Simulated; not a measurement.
# Ta₂O₅: the best doping with holes

Ta₂O₅, tetragonal, space group I4/mmm (No. 139), with a = 5.249 Å and c = 9.576 Å, at 600 K. The bands were computed in Quantum ESPRESSO with PBEsol on 12 × 12 × 12 k-points. Transport follows from them with one relaxation time τ for all states and with bands that stay as they are when carriers are added. The cell was relaxed with the same functional.

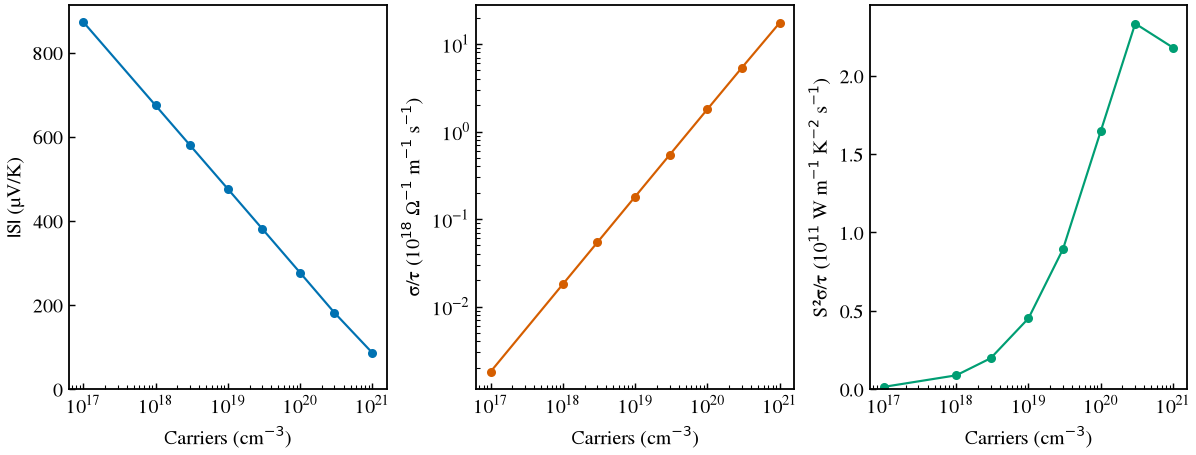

|S| falls with doping while the conductivity rises, so their combination S²σ has a best doping. Of the dopings shown, 3 × 10²⁰ cm⁻³ gives the largest S²σ/τ, 2.33 × 10¹¹ W m⁻¹ K⁻² s⁻¹, with |S| = 182 µV/K. To turn this into a power factor one needs τ, which these bands don't give: with τ = 10 fs it would be 23 µW cm⁻¹ K⁻². Whether the crystal can be doped that far is another question. The bands have no spin–orbit coupling, which in a crystal with Ta shifts and splits the band edges somewhat. Whether Ta₂O₅ takes this structure at room conditions isn't tested here.

Wall times in the study that this comes from, which may hold more runs than are used here (Quantum ESPRESSO's pw.x, PBEsol, Ta2O5, 7 atoms, cutoff 45 Ry), all on 4 MPI ranks of Arm Neoverse V2, shared host:

| run | k-mesh | dense mesh | runs | wall time |
| --- | --- | --- | --- | --- |
| SCF | 6×6×6 | – | 2 | 39 s to 1.7 min each |
| cell relaxation | 6×6×6 | – | 1 | 7.9 min |
| states at fixed density | 12×12×12 | 12×12×12 | 1 | 86 s |
| bands at fixed density | – | – | 2 | 41 s to 2.1 min each |

Each time is that of one step. Some steps read the files of earlier runs, which need not all be listed here.

[This study's Quantum ESPRESSO runs used version 7.5.]
